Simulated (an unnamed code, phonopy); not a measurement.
**AlFe (Pm-3m): a volume series of phonon spectra**

Which modes of AlFe drive its thermal expansion?

Main program and level: unnamed code; DFT PBEsol, scalar-relativistic, plane waves, PAW.

### Step 1. Set-up

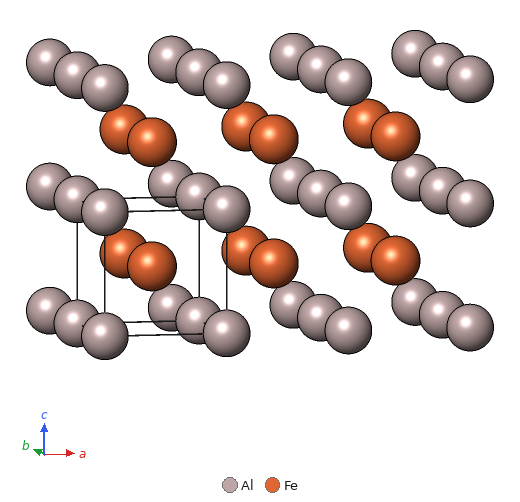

The cell as given, slightly off an axis (aluminium light grey, iron orange). 3×2×2 cells are drawn. Some periodic images of atoms are drawn too.

Coordinates:

```cif
data_structure
_symmetry_space_group_name_H-M 'Pm-3m'
_symmetry_Int_Tables_number 221
_cell_length_a 2.9100
_cell_length_b 2.9100
_cell_length_c 2.9100
_cell_angle_alpha 90.000
_cell_angle_beta 90.000
_cell_angle_gamma 90.000
_cell_volume 24.64
loop_
_atom_site_label
_atom_site_type_symbol
_atom_site_symmetry_multiplicity
_atom_site_Wyckoff_symbol
_atom_site_fract_x
_atom_site_fract_y
_atom_site_fract_z
_atom_site_occupancy
Al1 Al 1 a 0.00000 0.00000 0.00000 1
Fe1 Fe 1 b 0.50000 0.50000 0.50000 1
```

### Step 2. A first coarse run

A cheap single point shows whether the cell is a metal or an insulator and how far it is from rest; that sets the k-mesh and the occupations of what follows.

input.yaml reads:

```yaml
crystal:
  lattice:
    - [2.91, 0.0, 0.0]
    - [0.0, 2.91, 0.0]
    - [0.0, 0.0, 2.91]
  atoms:
    - { symbol: Al, position: [0.0, 0.0, 0.0] }
    - { symbol: Fe, position: [0.5, 0.5, 0.5], spin: 4.0 }
kpoints:
  mp_grid: { grid: [6, 6, 6] }
hamiltonian:
  xc: pbesol
scf:
  occupations: { method: gaussian, width: 0.1 }
  lower_state_search: "off"
output:
  forces: true
  stress: true
  eigenvalues: true
  populations: true
magnetization:
  spin_polarized: true
```

Run with:

```sh
$ dft run input.yaml --threads 4 --pin off --max-ram 8192MiB --backend cpu --events-out ev --progress --plain --runs-dir out
```

Planned after this: A loose first relaxation; finding the static equilibrium; relaxing to small residual forces and stress; lattice dynamics at this volume, V/V0 1; single point at a scaled cell, V/V0 1.015; phonons, V/V0 1.015; A cell at another volume, V/V0 0.985; lattice dynamics at this volume, V/V0 0.985; A cell at another volume, V/V0 1.03; phonons, V/V0 1.03; A cell at another volume, V/V0 0.97; phonons, V/V0 0.97; single point at a scaled cell, V/V0 1.05; phonons, V/V0 1.05; how the modes move with volume; quasi-harmonic fit by phonopy. Settings of the main run: cutoff 420 eV, 16×16×16 k-mesh, Gaussian occupations, smearing width 0.15 eV, collinear spin, 4×4×4 q-mesh, starting moments 0 0.78 μB.

**Question.** What will these runs give for the isothermal bulk modulus at 300 K and C_P at 300 K?

Near room temperature AlFe expands by 34.6 × 10⁻⁶/K in volume by PBEsol, with C_P = 22.3 J/(mol K) per mole of atoms and B_T = 177 GPa. The table stops at 900 K because beyond it the fitted volume comes within 1 % of the largest computed cell, where the fit loses its support. C_P at room temperature is 89 % of the classical 3R an atom, so the stiffest modes are still partly frozen out.

```
volume expansion coefficient at 300 K  : 34.6 1e-6/K
isothermal bulk modulus at 300 K       : 177.2 GPa
C_P at 300 K                           : 22.30 J/mol-atom/K
Grüneisen parameter at 300 K           : 1.971
mean mode Grüneisen parameter at 300 K : 1.91
```

The fit leaves out the electrons' free energy, which adds to C_P and to the expansion of a metal at high temperature. The heat-capacity-weighted Grüneisen parameter goes from 2.07 at 50 K to 1.90 at 800 K. Weighting γ by the density of states and each mode's heat capacity at 300 K, modes below 130 cm⁻¹ give about 12 % of the sum of γC that drives the expansion, those up to 260 cm⁻¹ 45 % and the rest 43 %. Among the labelled points γ is largest for branch 6 at X (294 cm⁻¹, 2.9) and smallest for branch 3 at M (272 cm⁻¹, 1.2). The program warned that a few bands missed the eigensolver's threshold in at least one of the runs. The PAW files were made for PBE and are used here under another functional, for which the program regenerates the frozen cores.

Wall times in the study that this comes from, which may hold more runs than are used here (unnamed code, PBEsol, spin-polarised, AlFe, 2 atoms, cutoff 420 eV), all on 4 threads of Intel Xeon 6975P-C (Granite Rapids), shared host:

| run | k-mesh | q-mesh | runs | wall time |
| --- | --- | --- | --- | --- |
| SCF | 6×6×6 | – | 1 | 0.6 s |
| cell relaxation | 6×6×6 | – | 1 | 1.7 s |
| cell relaxation | 14×14×14 | – | 1 | 5.4 s |
| cell relaxation | 16×16×16 | – | 1 | 6.7 s |
| DFPT phonons | 16×16×16 | 4×4×4 | 6 | 5.9 to 6.4 min each |
| SCF | 16×16×16 | – | 5 | 1.9 to 2.2 s each |

[Logs are printed without paths, hosts, clocks, repeated set-up lines and the standing remarks that a program may print on its own settings, such as how far it seeks lower states.]

[Hosts, paths, dates, database ids (printed as entryN), source tags and the programs' standing remarks are cut or masked in the printed files.]

[A step with changed settings may run another functional than the one named; its input shows which.]

[Pressures of single members of a volume series are the stress at the run's cutoff; with an incomplete basis they can lie off −dE/dV of the same runs, and they are not shown converged.]
